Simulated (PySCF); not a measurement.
# NClO (nitrosyl chloride) at PBE0/cc-pVTZ

Aim: the vertical ionisation energy of NClO (nitrosyl chloride) at PBE0/cc-pVTZ, from 2 runs. Input form: a Python script.

The calculation is run with PySCF 2.14.0.

1 further run of the same task is left out (set aside as unsound or not needed).

**What was measured.**

From NIST CCCBDB, for the gas: dipole moment 1.9 D.

The results are compared with them further down.

**1. The system as given**

NClO: 3 atoms, total charge 0, spin state singlet. As SMILES, `O=NCl`. Geometry: relaxed at PBE0-D4/def2-TZVP.

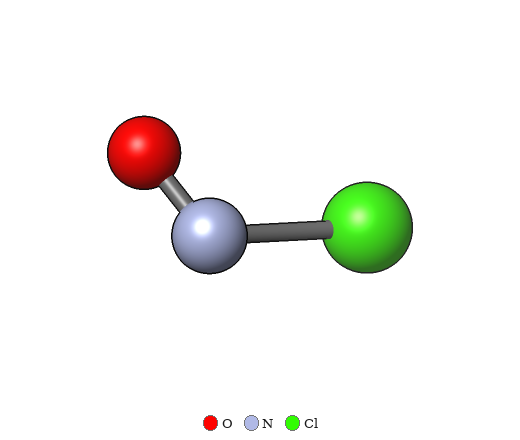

The structure, seen from a chosen angle (oxygen red, nitrogen light blue, chlorine green).

**2. A single-point energy at PBE0/cc-pVTZ**

The input, run.py:

```python
from pyscf import gto, dft

molecule = gto.M(
    atom='''
O      1.000080    -0.338330     0.513880
N      0.052050    -0.599550    -0.035840
Cl    -1.052130     0.937900    -0.478040
''',
    max_memory=1860,
    basis='cc-pvtz',
    charge=0,
    verbose=3,
)

mf = dft.RKS(molecule, xc='pbe0')
mf.conv_tol = 1e-10
mf.grids.level = 5
mf.kernel()
if not mf.converged:
    mf = mf.newton().run(mf.mo_coeff, mf.mo_occ)

etot = mf.e_tot
print('Final energy', etot)
```

The run is started by

```
OMP_NUM_THREADS=1 python run.py
```

Standard output:

```text
converged SCF energy = -589.868907758709
Final energy -589.8689077587087
```

Wall time 11 s (1 thread of Arm Neoverse V1, shared host); peak memory 0.45 GiB.

**3. The doublet cation**

The input, calc.py:

```python
from pyscf import gto, dft

mol = gto.Mole()
mol.atom = '''
O        1.000080      -0.338330       0.513880
N        0.052050      -0.599550      -0.035840
Cl      -1.052130       0.937900      -0.478040
'''
mol.charge = 1
mol.max_memory = 1860
mol.verbose = 4
mol.basis = 'cc-pvtz'
mol.spin = 1
mol.build()

mf = dft.UKS(mol, xc='pbe0')
mf.conv_tol = 1e-10
mf.grids.level = 5
mf.kernel()
if not mf.converged:
    mf = mf.newton().run(mf.mo_coeff, mf.mo_occ)

etot = mf.e_tot
print('E = %.10f Eh' % etot)
```

The run is started by

```
OMP_NUM_THREADS=1 python calc.py
```

Standard output:

```text
PySCF version 2.14.0

[INPUT] num. atoms = 3
[INPUT] num. electrons = 31
[INPUT] charge = 1
[INPUT] spin (= nelec alpha-beta = 2S) = 1
[INPUT] symmetry False subgroup None
[INPUT] Mole.unit = angstrom
[INPUT] Symbol           X                Y                Z      unit          X                Y                Z       unit  Magmom
[INPUT]  1 O      1.000080000000  -0.338330000000   0.513880000000 AA    1.889877302655  -0.639351039724   0.971092460891 Bohr   0.0
[INPUT]  2 N      0.052050000000  -0.599550000000  -0.035840000000 AA    0.098360244784  -1.132985297983  -0.067727784304 Bohr   0.0
[INPUT]  3 Cl    -1.052130000000   0.937900000000  -0.478040000000 AA   -1.988237547439   1.772374132230  -0.903364676587 Bohr   0.0

nuclear repulsion = 86.2494625031143
number of shells = 27
number of NR pGTOs = 143
number of NR cGTOs = 94
basis = cc-pvtz
ecp = {}

[... 33 lines left out ...]
WARN: HOMO -0.296180018858237 >= LUMO -0.296180018858244
[... 86 lines left out ...]
converged SCF energy = -589.4544756919  <S^2> = 0.77492121  2S+1 = 2.0247679
E = -589.4544756919 Eh
```

Wall time 32 s (1 thread of Arm Neoverse V1, shared host); peak memory 0.46 GiB.

**4. What came out**

At PBE0/cc-pVTZ:

| quantity | value |
| --- | --- |
| singlet NClO: total energy | -589.86891 Eh |
| singlet NClO: dipole moment | 1.82 D |
| singlet NClO: HOMO energy | -8.56 eV |
| singlet NClO: LUMO energy | -3.58 eV |
| singlet NClO: HOMO–LUMO gap | 4.98 eV |
| doublet cation: total energy | -589.45448 Eh |
| doublet cation: HOMO energy (highest over α and β) | -17.02 eV |
| doublet cation: LUMO energy (lowest over α and β) | -13.97 eV |
| doublet cation: ⟨S²⟩ | 0.775 |
| vertical ionisation energy (to the doublet cation) | 11.277 eV |

**Reading.** The vertical ionisation energy comes to 11.28 eV (1088 kJ/mol). The negative HOMO energy of the first species, 8.56 eV, lies 2.71 eV below that difference. Mulliken charges (singlet NClO) run from -0.19 on Cl3 to +0.13 on N2. At PBE0/cc-pVTZ: The measured dipole moment is 1.90 D (NIST CCCBDB); the computed value is 0.08 D (4 %) too low.
